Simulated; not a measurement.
# The substitutional impurity Si_Al in Al2O3 (R-3c) at charge +1, part 2 of 2

Wanted: the geometry of Si_Al at charge +1 in Al2O3 (R-3c), and the states that it brings. We take a cell of 80 host atoms with 1 Al taken out and 1 Si put in.

Plane-wave PAW DFT, PBEsol; relaxation and single points of a defect supercell at fixed charge in a uniform background.

So far: The starting structure; Relaxation, PBEsol.

## (3) Levels and charges at this geometry

Level of this step: plane-wave PAW DFT, PBEsol; single point of a charged defect supercell on the structure relaxed with PBEsol; PAW set soft_1.

Defect states can disperse in a cell of this size, so the energy is taken again at a 2×2×2 shifted mesh, on the relaxed structure. This run also reports how far each state near the gap is spread.

The sampling is now a 2×2×2 shifted mesh.

Input file qp1.point/input.yaml:

```yaml
crystal:
  checkpoint: "../qp1.relax.run"
  host: checkpoint
total_charge: 1
basis:
  ecutwfc: 420
  xc_grid: 2
hamiltonian:
  xc: pbesol
  pseudopotentials: { kind: paw, paw: { folder: soft_1 }, xc_functional: pbe }
kpoints:
  mp_grid: { grid: [2, 2, 2], shift: [0.5, 0.5, 0.5] }
scf:
  occupations: { method: fermi_dirac, width: 0.01 }
  max_iter: 60
output:
  forces: true
  eigenvalues: true
  charged_corrections:
    epsilon: [3.29, 3.29, 3.26]
    static_epsilon: [9.66, 9.66, 11.75]
    defect_position: [0.426023, 0.426023, 0.426023]
  eigenstates: { localisation: true }
  populations: true
  band_densities: [{ bands: [v1, v1] }, { bands: [c1, c1] }]
  write_density: true
  write_potential: true
  volumetric_format: npy
  elf: true
checkpoint:
  read: "../qp1.relax.run"
  write: "../qp1.point.run"
  compress: false
  write_wavefunctions: false
  write_every: 100000
```

Run with:

```sh
> dft run input.yaml --threads 4 --pin off --max-ram 7536MiB --backend cpu --events-out ev --progress --plain --runs-dir out
```

Numbers of over 12 decimals in the logs are rounded to 6 here.

Output:

```text
[...]
Warning: the atoms were moved onto the symmetric positions of the space group found under crystal.symmetry.tolerance 1.0e-5 (fractional; [...]
Warning: checkpoint.read: the run can stay near the saved state's solution: 27 site(s) moved relative to the saved geometry (max |Δs| = 3.153e-6 fractional); [...]
crystal.checkpoint: the structure is that of <dir>, a `relax` run, at its step 5: its result, under pbesol at a charge of 1 e; 80 atoms read, 0 with a starting moment; crystal.structure_sha256 for this input is
[...]
Crystal: 80 atoms, lattice volume = 684.717 Å³
Basis set: ecut = 420 eV, 13355 PW (Γ), exchange–correlation on 144×144×144 points (8 copies of the dense FFT grid, shifted against one another)
Bands: 272, of which v1, the nominal top of the filled ones, is band 192 counted from 1 (191 counted from 0)
Symmetry: 3 space group operations
[...]
k-points: 2 of 8 (time reversal used)
[...]
iter 1 solved again at ethr=2.37e-7 eV; its pass at ethr=3.10e-3 eV (dr2=9.10e-4 eV) is discarded
[...]
SCF iter   6: F=-43937.082693 eV  HF=-43937.082693 eV  |F-HF|=2.11e-9  |Δ(HF+E_count)|=   3.52e-8  Δρ=1.17e-6  dr2=7.38e-9  ethr=2.60e-11  ⟨swp⟩=7.5  Hψ=2785  notcnv=0
SCF 1 converged in 6 iterations: F = -43937.082693 eV  dr2 = 7.38e-9
[...]
SCF converged after 6 iterations
Free energy (F): -43937.082693 eV
[...]
Internal energy: -43937.082693 eV  (E = F + TS)
E sigma→0 (E₀):  -43937.082693 eV
Fermi energy:    10.623841 eV
[...]
--- Forces (eV/Å), atoms counted from 1 ---
  atom   1  Al    -0.00000000    -0.00000000     0.00355813
  atom   2  Si    -0.00000000     0.00000000    -0.00882071
  [... 15 atoms left out ...]
  atom  18  O     -0.00566241     0.00879356    -0.00199011
  [... 1 atom left out ...]
  atom  20  O     -0.01250398    -0.00274100     0.00623610
  [... 4 atoms left out ...]
  atom  25  O      0.01044665     0.00050701    -0.00199011
  atom  26  O      0.00387822     0.01219926     0.00623610
  [... 20 atoms left out ...]
  atom  47  O     -0.00478424    -0.00930057    -0.00199011
  [... 1 atom left out ...]
  atom  49  O      0.00862576    -0.00945827     0.00623610
  [... 3 atoms left out ...]
  atom  53  Al    -0.00013412    -0.00038076     0.00513584
  [... 9 atoms left out ...]
  atom  63  Al     0.00039681     0.00007423     0.00513584
  [... 17 atoms left out ...]
  max |Σ_I F_I| component: 5.17e-7 eV/Å
[...]
F Makov-Payne    = n/a  (the rows are of the electrons' constant alone; dft place-levels tells what screens the charge)
[...]
--- Band table (eV) ---
[...]
--- Löwdin populations: 80 sites ---
  site symbol       q [e]
     0     Al      1.7316
     1     Si      2.4413
  [... 15 atoms left out ...]
    17      O      6.7256
  [... 1 atom left out ...]
    19      O      6.7111
  [... 4 atoms left out ...]
    24      O      6.7256
    25      O      6.7111
  [... 20 atoms left out ...]
    46      O      6.7256
  [... 1 atom left out ...]
    48      O      6.7111
  [... 3 atoms left out ...]
    52     Al      1.7402
  [... 9 atoms left out ...]
    62     Al      1.7402
  [... 17 atoms left out ...]
  spilling = 0.007947 (of n_electrons = 384.000000)
--- Band densities, each state counted as filled ---
  window                                       electrons  max residual (eV)  cut levels
  bands: [v1, v1]                               2.000000             2.0e-9           0
  bands: [c1, c1]                               2.000000             2.6e-4           0
```

Run time: 60 s. Hardware: 4 threads of Arm Neoverse N1, shared host; peak memory 2.1 GiB; 3.9 min of CPU time.

Reading the cycles: dr2 is the Hartree energy of the density residual (eV), the measure of convergence; HF is the Harris–Foulkes estimate of the energy, which meets the free energy F at convergence.

Under PBEsol at a 2×2×2 shifted mesh the largest force component on this structure is 0.01 eV/Å.

From eigenstates.tsv, first k-point; energies on the run's zero. The participation number counts the atoms that a state is spread over, of 80; bands count from 0.

```csv
spin,band,energy (eV),occupation,participation,largest share on,share
both,186,7.267,2.00,33.0,O36,0.07
both,187,7.286,2.00,31.9,O19,0.06
both,188,7.314,2.00,43.1,O36,0.03
both,189,7.334,2.00,32.4,O19,0.05
both,190,7.484,2.00,46.7,O36,0.03
both,191,7.490,2.00,46.9,O37,0.03
both,192,13.753,0.00,75.4,Si2,0.03
both,193,15.212,0.00,61.3,Si2,0.06
both,194,15.812,0.00,17.6,Si2,0.20
both,195,16.305,0.00,61.5,Si2,0.04
both,196,16.481,0.00,62.2,Al1,0.02
```

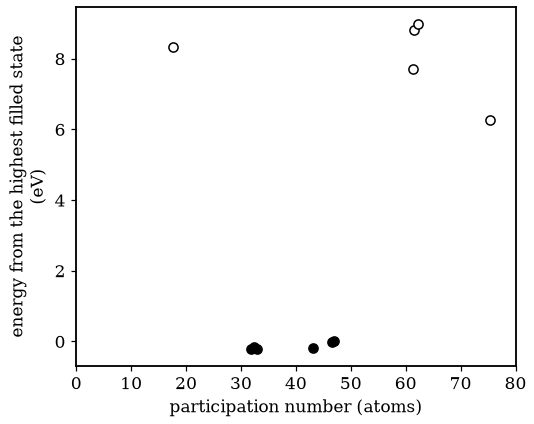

States next to the filling edge at the first k-point: energy against spread. Filled marks are occupied, open marks empty.

Under PBEsol at the first k-point of a 2×2×2 shifted mesh, the highest filled state is spread over 47 of 80 atoms, and the lowest empty one, 6.26 eV above it, is spread over 75 of 80 atoms.

Valence electrons by atom (Löwdin), nearest atoms first, with the excess over far atoms of the same element, which can also hold differences between inequivalent host sites (the log counts sites from 0):

```csv
atom,distance from the centre (Å),electrons,excess
Si2,0.05,2.441,-
O26,1.75,6.711,-0.058
O49,1.75,6.711,-0.058
O20,1.75,6.711,-0.058
O47,1.91,6.726,-0.043
O25,1.91,6.726,-0.043
O18,1.91,6.726,-0.043
Al1,2.71,1.732,-0.007
```

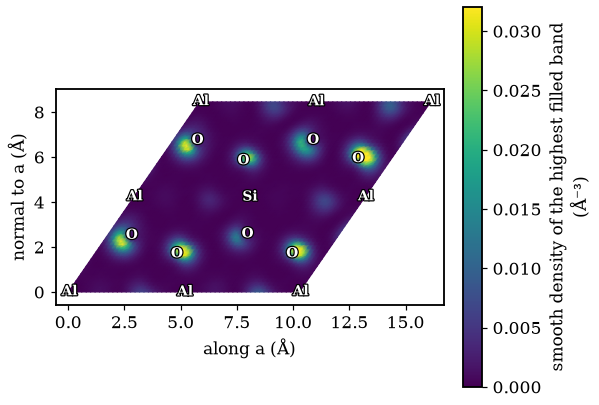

Smooth density of the highest filled band in the ac plane at fractional y = 0.426, through the centre, with atoms of Si and O and Al within 0.45 Å of it.

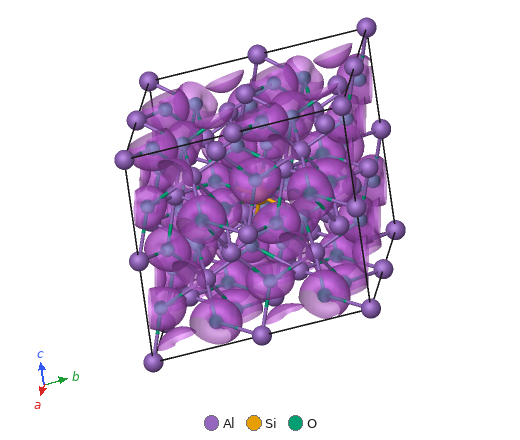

Surface of smooth density of the highest filled band = 0.0063 Å⁻³, which holds about 70 % of the integral of its size. Bonds to atoms that aren't drawn are left out.

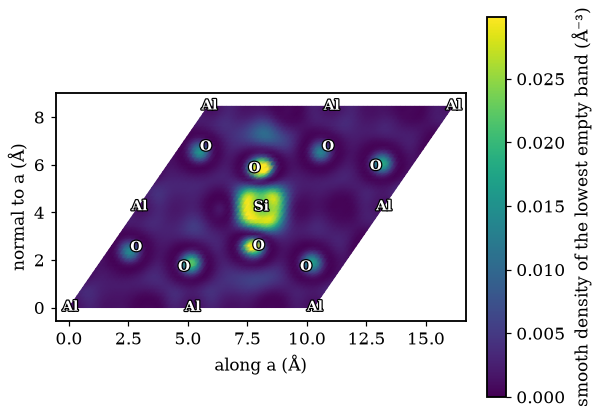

Smooth density of the lowest empty band in the ac plane at fractional y = 0.426, through the centre, with atoms of Si and O and Al within 0.45 Å of it.

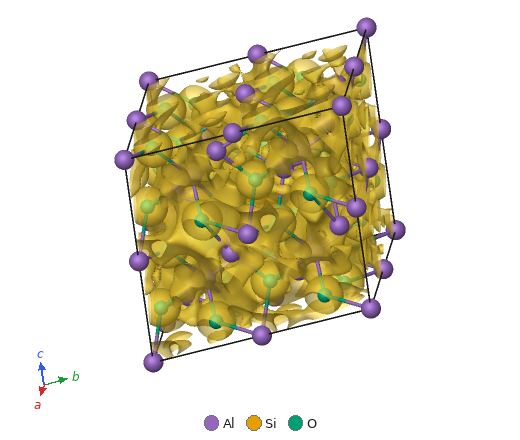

Surface of smooth density of the lowest empty band = 0.0024 Å⁻³, which holds about 70 % of the integral of its size. Bonds to atoms that aren't drawn are left out.

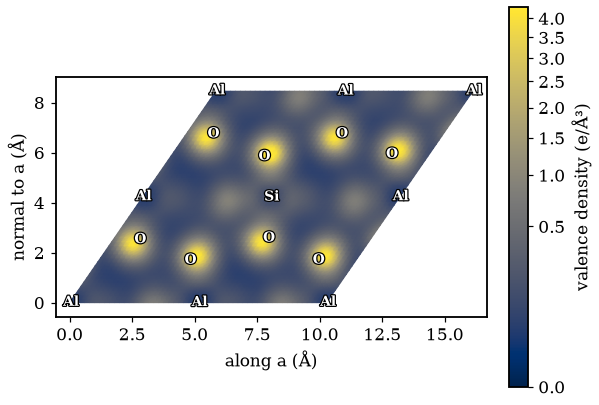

Valence density in the ac plane at fractional y = 0.426, through the centre, with atoms of Si and O and Al within 0.45 Å of it. It is the smooth field of the valence electrons, not physical close to the nuclei. The colour scale is stretched toward low values.

From the caveats of place-levels on the PBEsol run of this state at a 2×2×2 shifted mesh, each cut to its opening words:

- charge +1: it parts from the run at its places by a charge that spreads by about 2.8 Å along one vector (1.4 Å or more is wide), by its potential at epsilon [3.29, 3.29, [...]

## (4) Results

* charge: +1
* total moment: none, the run has no spin polarisation
* energy gained in the first finished relaxation of this state as set up: 2.50 eV, from the randomly displaced start
* largest displacement from the ideal sites: 0.12 Å
* neighbours of Si2: O 1.77, O 1.77, O 1.77, O 1.88, O 1.88, O 1.88 Å
* move of Si2 off its site: 0.05 Å
* highest filled state at the first k-point: spread over 47 of 80 atoms
* lowest empty state at the first k-point: 6.26 eV above it, spread over 75 of 80 atoms

At charge +1 the cell relaxes by 2.50 eV from its start (a figure that depends in part on that start) in its first finished relaxation; after the last one (PBEsol) atoms stand up to 0.12 Å from the ideal sites; at the first k-point the highest filled state is spread over 47 of 80 atoms and the lowest empty one lies 6.26 eV above it. place-levels (PBEsol) holds charge +1 at 0 μB, and puts (+1/0) at 6.05 eV (with band filling) (no change of the lowest state) above the valence top, with a gap of 6.04 eV. The energy fell by 2.502 eV from the randomly displaced start; against the sites as typed, O49 ends farthest off, by 0.12 Å, once the mean shift is taken out. Against a neutral run at the same places, place-levels reads the difference in charge as wide (2.76 Å where it is widest against the cell, wide from 1.36 Å); the carrier so read can be that of either run. What this leaves open: PBEsol makes the gap too small and tends to spread out bound carriers.

[Logs are printed without paths, hosts, clocks, repeated set-up lines and the standing remarks that a program may print on its own settings, such as how far it seeks lower states.]

[Hosts, paths, dates, database ids (printed as entryN), source tags and the programs' standing remarks are cut or masked in the printed files.]

[A defect's name tells the site on which it was built; relaxed atoms can leave that site.]

[For some hosts the program warned that the k-mesh of the response run may be too coarse for force constants and the static dielectric constant; such warnings are not shown here.]
